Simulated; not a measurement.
# Geometry relaxation of GdNiSi2 (part 1 of 3)

GdNiSi2 (8 atoms in the cell), computed with DFT PBE, scalar-relativistic, plane waves, PAW, spin-polarised.

The structure derives from a Materials Project entry. Figures and captions count atoms from 1; the log counts them from 0 in places.

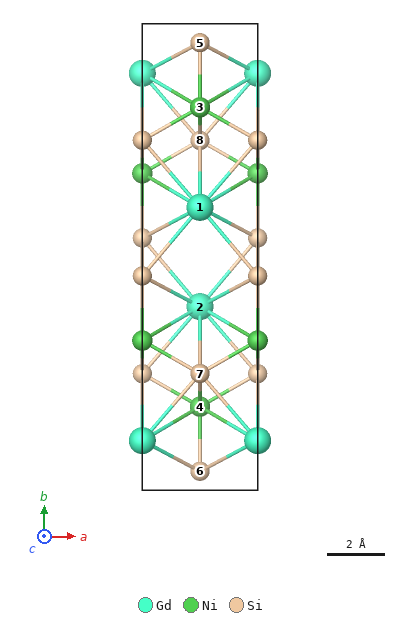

Figure 1. The input geometry (ball-and-stick view of the cell 2 times as large as that of the calculation, set on its symmetry axes, along the c axis; atoms are numbered from 1 in the order of the input). An atom can appear more than once, as a periodic image.

### Results in brief

| quantity | value |
| --- | --- |
| outcome | converged |
| space group (tolerance 0.01 Å) | Cmcm (63) |
| electrons treated | 88 |
| free energy | −32893.8531 eV |
| Fermi energy | 13.542 eV |
| gap on the k-point mesh | none (metallic) |
| net moment of the cell | 14.00 μB |
| integrated absolute moment | 14.31 μB |
| pressure | 0.00 GPa |
| final volume | 132.95 Å³ |
| largest force (length of the vector) at the end | 0.002 eV/Å |
| final cell | a = 8.449 Å, b = 8.449 Å, c = 4.003 Å, α = 90.00°, β = 90.00°, γ = 152.27° |
| hardware | 8 threads of Arm Neoverse V1, 24 GiB of memory available, shared host |
| wall time | 2.5 min (CPU time 19 min) |
| peak memory | 1.6 GiB |

### Remarks

The electronic state found may not be the lowest one.

### Input file
```yaml
crystal:
  lattice:
    - [2.02499334, -8.1935424, 0.0]
    - [2.02499334, 8.1935424, 0.0]
    - [0.0, 0.0, 3.98970503]
  atoms:
    - { symbol: Gd, position: [0.89363807, 0.10636193, 0.75], spin: 7.66 }
    - { symbol: Gd, position: [0.10636193, 0.89363807, 0.25], spin: 7.66 }
    - { symbol: Ni, position: [0.67926874, 0.32073126, 0.75] }
    - { symbol: Ni, position: [0.32073126, 0.67926874, 0.25] }
    - { symbol: Si, position: [0.54064937, 0.45935063, 0.75] }
    - { symbol: Si, position: [0.45935063, 0.54064937, 0.25] }
    - { symbol: Si, position: [0.24980478, 0.75019522, 0.75] }
    - { symbol: Si, position: [0.75019522, 0.24980478, 0.25] }
basis:
  ecutwfc: 420
kpoints:
  mp_grid: { grid: [8, 8, 8] }
hamiltonian:
  xc: pbe
scf:
  occupations: { method: gaussian, width: 0.05 }
  lower_state_search: "off"
output:
  forces: true
  stress: true
  eigenvalues: true
  populations: true
  hubbard: { sites: [{ species: Gd, l: f }] }
magnetization:
  spin_polarized: true
relax:
  adjacent_minimum: "off"
  f_tol: 0.005
  max_steps: 80
  cell: { stress_tol: 0.05 }
```

Run as:
```bash
dft run input.yaml --threads 8 --pin off --max-ram 14336MiB --backend cpu --events-out ev --progress --plain --runs-dir out
```

### What the program printed
```
basis.fft_grid_basis auto: the FFT boxes are laid along the combinations [[1, 1, 0], [0, 1, 0], [0, 0, 1]] of the cell's own vectors, 4.050, 8.440 and 3.990 Å long. The dense box has 30×60×27 points. Along the cell's own vectors, as sized, it would have 60×60×27, 2.00 times as many. Of the 8 symmetry operations that the crystal satisfies within crystal.symmetry.tolerance (time reversal apart; of a slab, those that keep its plane) the dense box along the cell's own vectors carries 8, and the one as laid loses 4 of those. basis.fft_grid_basis: typed keeps the cell's own vectors: state it where this run's energies or levels are differenced outside the engine with another run's, or held beside a run that keeps those vectors.
Gd: projections on atomic orbitals take those of the free atom [Kr 4d10] 4f7 5s2 5p6 5d1 6s2, of charge +0.00 (hamiltonian.pseudopotentials.projection_atoms); the dataset's partial waves leave at most 2.5e-4 of an orbital's norm unspanned inside its sphere
Engine: dft, aarch64-unknown-linux-gnu
Pseudopotentials: kind: paw
Pseudopotential: Gd, paw, valence charge 18, recommended cutoff 420 eV (normal), Gd.paw
Pseudopotential: Ni, paw, valence charge 18, recommended cutoff 420 eV (normal), Ni.paw
Pseudopotential: Si, paw, valence charge 4, recommended cutoff 420 eV (normal), Si.paw
Functional definition: PBE
  parameter kappa = 0.804
  parameter beta = 0.06672455060314922
  exchange = pbe_x(kappa = kappa, mu = beta*pi^2/3)
  correlation = pbe_c(beta = beta)
Crystal: 8 atoms, lattice volume = 132.393 Å³
Basis set: ecut = 420 eV, 2609 PW (Γ), FFT grids on a1+a2, a2, a3, exchange–correlation on 60×120×54 points (8 copies of the dense FFT grid, shifted against one another)
Bands: 62, of which v1, the nominal top of the filled ones, is band 44 counted from 1 (43 counted from 0)
Symmetry: 8 space group operations
Space group: Cmcm (ITA 63), of the structure as read, at distance tolerance 5.1e-5 Å
Magnetic group: BNS 63.457 (UNI 555), of the structure as read, at distance tolerance 5.1e-5 Å
k-points: 105 of 512
Non-local potential: Gd, projectors of the file, l = 0: 3, l = 1: 2, l = 2: 2, l = 3: 3
Non-local potential: Ni, projectors of the file, l = 0: 3, l = 1: 2, l = 2: 3, l = 3: 1
Non-local potential: Si, projectors of the file, l = 0: 2, l = 1: 2, l = 2: 2
PAW form: soft (Blöchl's): semilocal exchange-correlation on the pseudo side does not see the compensation charge
PAW one-centre angular grid: Gd, 590 points (default); XC on 64 Gauss nodes
PAW one-centre angular grid: Ni, 590 points (default); XC on 64 Gauss nodes
PAW one-centre angular grid: Si, 110 points (default); XC on 64 Gauss nodes
Initial density: superposition of atomic densities (chi_scale 0.1, normalization cell, long waves kept (reshape's long-wave potential 0.17 eV rms))
Starting moments: Σ|m| = 15.32 μB on 2 of 8 sites
Initial wavefunctions: pseudopotential atomic-orbital guess
Functional: x = pbe(κ = 0.804, μ = 0.2195149727645171), c = pbe(β = 0.06672455060314922)
SCF iter   1: F=—  HF=-32889.971695 eV  |F-HF|=—  |Δ(HF+E_count)|=         —  Δρ=1.91e-1 (↑1.62e-1 ↓1.91e-1)  dr2=2.06e1  dr2_m=3.31e1  M=14.440 μB ∫|m|=14.881 μB  β_m=1.00  ethr=3.10e-3  ⟨swp⟩=6.5  Hψ=51332  notcnv=0  defer=10
preconditioner: auto → Kerker (q_TF=auto, 2.549 Å⁻¹)  [metal: Δε(μ)=0.007 eV  Ē_g=8.640 eV  σ=0.050 eV  W_gap=0.08  n_scr=44 (ndim 8)  ℏωp=26.6 eV  f_vac=0.000  D(μ)=4.14/eV (n_scr^D=32)]
spin=Collinear: Kerker preconditioning applied to the charge; magnetization (m = ρ↑ − ρ↓) channel mixes plain (no charge-response kernel on spin).
SCF iter   2: F=—  HF=-32884.074228 eV  |F-HF|=—  |Δ(HF+E_count)|=    5.90e0  Δρ=5.06e-2 (↑4.77e-2 ↓5.06e-2)  dr2=9.42e0  dr2_m=3.11e-1  M=14.053 μB ∫|m|=14.422 μB  β_m=0.30  ethr=3.10e-3  ⟨swp⟩=3.4  Hψ=28910  notcnv=0  defer=1366
SCF iter   3: F=—  HF=-32889.139894 eV  |F-HF|=—  |Δ(HF+E_count)|=    5.07e0  Δρ=1.71e-2 (↑1.17e-2 ↓1.71e-2)  dr2=2.15e0  dr2_m=8.97e-2  M=13.927 μB ∫|m|=14.310 μB  β_m=0.30  ethr=3.10e-3  ⟨swp⟩=3.1  Hψ=25729  notcnv=0  defer=1405
SCF iter   4: F=—  HF=-32891.625437 eV  |F-HF|=—  |Δ(HF+E_count)|=    2.49e0  Δρ=1.51e-2 (↑7.12e-3 ↓1.51e-2)  dr2=5.69e-1  dr2_m=1.01e-1  M=14.037 μB ∫|m|=14.407 μB  β_m=1.00  ethr=2.44e-3  ⟨swp⟩=3.1  Hψ=19909  notcnv=0  defer=1389
SCF iter   5: F=—  HF=-32892.464413 eV  |F-HF|=—  |Δ(HF+E_count)|=   8.39e-1  Δρ=3.50e-3 (↑3.50e-3 ↓2.70e-3)  dr2=6.63e-2  dr2_m=6.20e-4  M=13.995 μB ∫|m|=14.325 μB  β_m=0.30  ethr=6.47e-4  ⟨swp⟩=3.2  Hψ=22765  notcnv=0  defer=1348
SCF iter   6: F=—  HF=-32893.153249 eV  |F-HF|=—  |Δ(HF+E_count)|=   6.89e-1  Δρ=2.68e-3 (↑2.45e-3 ↓2.68e-3)  dr2=1.99e-2  dr2_m=1.28e-3  M=13.959 μB ∫|m|=14.287 μB  β_m=0.30  ethr=7.53e-5  ⟨swp⟩=2.5  Hψ=22400  notcnv=0  defer=1331
SCF iter   7: F=—  HF=-32893.516311 eV  |F-HF|=—  |Δ(HF+E_count)|=   3.63e-1  Δρ=4.90e-3 (↑3.90e-3 ↓4.90e-3)  dr2=9.16e-2  dr2_m=1.49e-3  M=13.954 μB ∫|m|=14.286 μB  β_m=0.30  ethr=2.26e-5  ⟨swp⟩=2.5  Hψ=23324  notcnv=0  defer=1331
SCF iter   8: F=—  HF=-32893.679679 eV  |F-HF|=—  |Δ(HF+E_count)|=   1.63e-1  Δρ=2.07e-3 (↑1.52e-3 ↓2.07e-3)  dr2=1.42e-2  dr2_m=6.11e-4  M=13.979 μB ∫|m|=14.302 μB  β_m=1.00  ethr=2.26e-5  ⟨swp⟩=2.1  Hψ=20817  notcnv=0  defer=1331
SCF iter   9: F=—  HF=-32893.763615 eV  |F-HF|=—  |Δ(HF+E_count)|=   8.39e-2  Δρ=9.14e-4 (↑8.76e-4 ↓9.14e-4)  dr2=2.97e-3  dr2_m=5.69e-5  M=13.992 μB ∫|m|=14.304 μB  β_m=1.00  ethr=1.61e-5  ⟨swp⟩=2.0  Hψ=20659  notcnv=0  defer=1331
SCF iter  10: F=—  HF=-32893.806420 eV  |F-HF|=—  |Δ(HF+E_count)|=   4.28e-2  Δρ=9.03e-4 (↑9.03e-4 ↓8.69e-4)  dr2=3.57e-3  dr2_m=7.48e-6  M=13.997 μB ∫|m|=14.306 μB  β_m=1.00  ethr=3.38e-6  ⟨swp⟩=2.0  Hψ=20583  notcnv=0  defer=1331
SCF iter  11: F=—  HF=-32893.828440 eV  |F-HF|=—  |Δ(HF+E_count)|=   2.20e-2  Δρ=2.92e-4 (↑2.92e-4 ↓2.26e-4)  dr2=3.56e-4  dr2_m=4.19e-6  M=13.999 μB ∫|m|=14.308 μB  β_m=0.30  ethr=3.38e-6  ⟨swp⟩=2.4  Hψ=21002  notcnv=0  defer=1331
Mixer restart at iter 11: flushing history
spin-set hold released at iteration 11 (site moments contracting): the magnetisation degrees of freedom join the quasi-Newton model from the next iteration; the mixer history was flushed
SCF iter  12: F=—  HF=-32893.839592 eV  |F-HF|=—  |Δ(HF+E_count)|=   1.12e-2  Δρ=1.93e-4 (↑1.93e-4 ↓1.86e-4)  dr2=1.36e-4  dr2_m=7.54e-6  M=14.000 μB ∫|m|=14.309 μB  β_m=0.65  ethr=4.04e-7  ⟨swp⟩=2.0  Hψ=19125  notcnv=0  defer=1326
SCF iter  13: F=—  HF=-32893.851818 eV  |F-HF|=—  |Δ(HF+E_count)|=   1.22e-2  Δρ=1.60e-3 (↑1.60e-3 ↓1.56e-3)  dr2=1.02e-2  dr2_m=2.34e-5  M=14.014 μB ∫|m|=14.319 μB  β_m=0.44  ethr=1.54e-7  ⟨swp⟩=3.3  Hψ=26738  notcnv=0  defer=1326
SCF iter  14: F=—  HF=-32893.850851 eV  |F-HF|=—  |Δ(HF+E_count)|=   9.67e-4  Δρ=1.63e-4 (↑1.11e-4 ↓1.63e-4)  dr2=7.84e-5  dr2_m=5.67e-6  M=14.006 μB ∫|m|=14.314 μB  β_m=0.60  ethr=1.54e-7  ⟨swp⟩=2.9  Hψ=24725  notcnv=0  defer=1320
SCF iter  15: F=—  HF=-32893.850833 eV  |F-HF|=—  |Δ(HF+E_count)|=   1.84e-5  Δρ=6.25e-5 (↑6.25e-5 ↓4.30e-5)  dr2=6.70e-6  dr2_m=2.13e-6  M=14.006 μB ∫|m|=14.314 μB  β_m=0.71  ethr=8.91e-8  ⟨swp⟩=2.6  Hψ=19387  notcnv=0  defer=1320
SCF iter  16: F=—  HF=-32893.850832 eV  |F-HF|=—  |Δ(HF+E_count)|=   9.71e-7  Δρ=6.30e-5 (↑5.09e-5 ↓6.30e-5)  dr2=1.40e-5  dr2_m=3.75e-7  M=14.007 μB ∫|m|=14.314 μB  β_m=0.71  ethr=7.61e-9  ⟨swp⟩=2.1  Hψ=18885  notcnv=0  defer=1320
SCF iter  17: F=—  HF=-32893.850828 eV  |F-HF|=—  |Δ(HF+E_count)|=   3.82e-6  Δρ=2.57e-5 (↑6.86e-6 ↓2.57e-5)  dr2=6.42e-7  dr2_m=2.46e-7  M=14.006 μB ∫|m|=14.314 μB  β_m=0.85  ethr=7.61e-9  ⟨swp⟩=2.0  Hψ=19246  notcnv=0  defer=1320
iter 18 did not close the SCF: its close was put off until two iterations running show no level that it waits for move by more than its bar (scf_convergence_deferred on its scf_iter line)
SCF iter  18: F=-32893.850828 eV  HF=-32893.850829 eV  |F-HF|=4.49e-8  |Δ(HF+E_count)|=   3.26e-7  Δρ=4.99e-6 (↑4.99e-6 ↓2.21e-6)  dr2=3.62e-8  dr2_m=8.11e-9  M=14.006 μB ∫|m|=14.314 μB  β_m=0.93  ethr=1.14e-10  ⟨swp⟩=11.2  Hψ=67758  notcnv=0
iter 19 did not close the SCF: its close was put off until two iterations running show no level that it waits for move by more than its bar (scf_convergence_deferred on its scf_iter line)
SCF iter  19: F=-32893.850829 eV  HF=-32893.850829 eV  |F-HF|=2.15e-9  |Δ(HF+E_count)|=  3.42e-10  Δρ=1.63e-6 (↑5.11e-7 ↓1.63e-6)  dr2=4.30e-9  dr2_m=8.64e-10  M=14.006 μB ∫|m|=14.314 μB  β_m=0.96  ethr=4.12e-11  ⟨swp⟩=2.0  Hψ=36881  notcnv=0
SCF iter  20: F=-32893.850829 eV  HF=-32893.850829 eV  |F-HF|=6.33e-10  |Δ(HF+E_count)|=  9.46e-11  Δρ=3.91e-7 (↑2.35e-7 ↓3.91e-7)  dr2=6.17e-10  dr2_m=8.89e-12  M=14.006 μB ∫|m|=14.314 μB  ethr=4.88e-12  ⟨swp⟩=1.1  Hψ=32468  notcnv=0
SCF 1 converged in 20 iterations: F = -32893.850829 eV  dr2 = 6.17e-10
  greatest PAW one-centre occupation: 1.000 electrons in one spin orbital (limit 2), on the Ni atom at site 3 (counted from 0), in its partial waves of l = 1
relax step   1: F+E_penalty+E_count = -32893.85082854 eV  Δ(F+E_penalty+E_count) = +0.000e0 eV  max|allowed force component| = 5.887e-2 eV/Å  Δτ_max = 0.0000 Å  P = +0.594 GPa  Ω = 132.393 Å³  (20 SCF iters, dr2 threshold 1.00e-7 eV, accepted)
Crystal: 8 atoms, lattice volume = 132.905 Å³
Basis set: ecut = 420 eV, 2621 PW (Γ), FFT grids on a1+a2, a2, a3, exchange–correlation on 60×120×54 points (8 copies of the dense FFT grid, shifted against one another)
Initial density: handed on by an earlier stage of this run
Starting moments: Σ|m| = 15.32 μB on 2 of 8 sites; this step starts from the density that it was given
Initial wavefunctions: those handed on with the density
iter 1 solved again at ethr=2.03e-5 eV; its pass at ethr=3.10e-3 eV (dr2=1.79e-2 eV) is discarded
```
